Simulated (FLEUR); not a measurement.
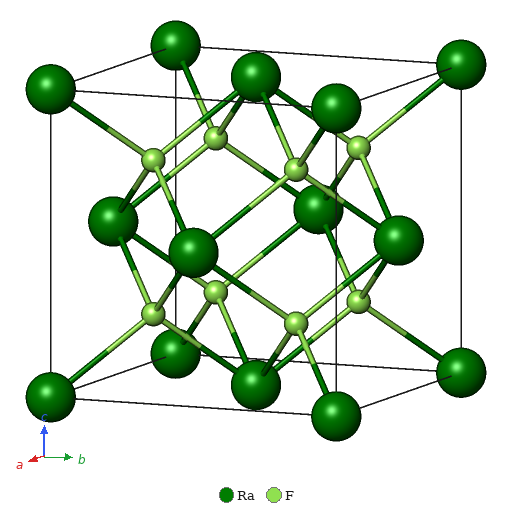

System: RaF₂, space group Fm-3m (No. 225). The picture shows the conventional cell.

Starting cell:
```
Ra F
1.0
     0.00000    3.18400    3.18400
     3.18400    0.00000    3.18400
     3.18400    3.18400    0.00000
Ra F
1 2
Direct
  0.00000 0.00000 0.00000
  0.75000 0.75000 0.75000
  0.25000 0.25000 0.25000
```

Calculation (FLEUR MaX-R8.1 (later development tree)): all-electron LAPW DFT, no spin polarisation; energies at scaled volumes of the given cell, shape and fractions fixed, counted from the fit's minimum, third-order Birch-Murnaghan fit. Level: PBE.

k mesh 7×7×7; occupations Fermi–Dirac; smearing width 0.05 eV; potentials all electron; program settings basis FLAPW, kmax 4.1 1/bohr.

Predict the energy against volume. The volume takes the values 20.66, 21.09, 21.52, 21.95, 22.38, 22.81 Å³/atom.

A third-order Birch–Murnaghan fit gives V0 = 22.28 Å³/atom, B0 = 50 GPa and B′ = 3.8. The energy is 20.70 meV/atom at volume 20.66 Å³/atom and 1.91 meV/atom at 22.81 Å³/atom; the lowest computed point is at volume 22.38 Å³/atom (0.11 meV/atom), and no other minimum shows among the points.

```
volume (Å³/atom)  energy (meV/atom)
           20.66              20.70
           21.09              10.80
           21.52               4.26
           21.95               0.73
           22.38               0.11
           22.81               1.91
```

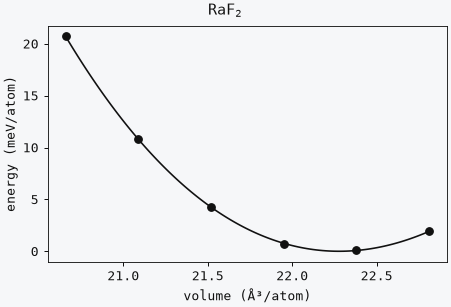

Note: spin-orbit coupling left out, heavy elements.
